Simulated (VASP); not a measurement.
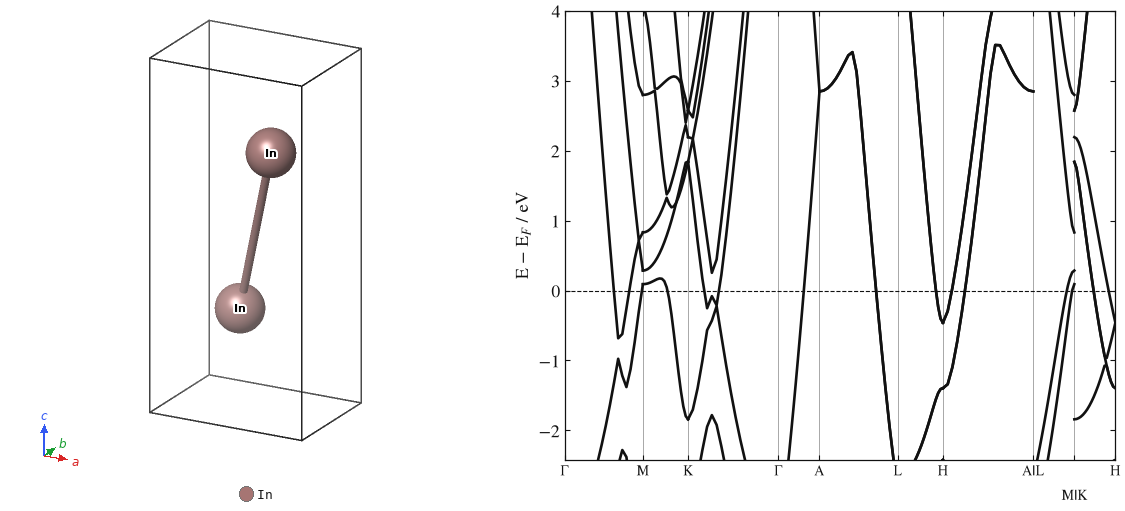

Band structure, beside the structure. Energies are counted from the Fermi level.

The material is hcp In, space group P6_3/mmc, 2 atoms in the cell.

Method: TB-mBJ, VASP PAW PBE potentials, recommended, no spin polarisation, no spin-orbit coupling, 9×9×5 k mesh, 520 eV cutoff, Fermi-Dirac smearing of 0.05 eV (VASP 6.6.1).

**Is there a gap at the Fermi level?**

A metal: bands cross the Fermi level along this path.

The PAW data sets were made with another functional. Spin-orbit coupling is left out, which matters for In. This is a model potential built to give gaps, with no total energy. This isn't the form of In at room conditions, which is tetragonal. Bands are joined in order of energy, so crossings between the computed points show as narrow gaps.

Run time: the TB-mBJ band structure behind this (2 atoms in its input) needed 3.1 min on one MPI rank of AMD EPYC 9R45 (Zen 5). Launch command: `mpirun -np 1 vasp_std > vasp.out`. The host was shared with other jobs, which can slow a run.
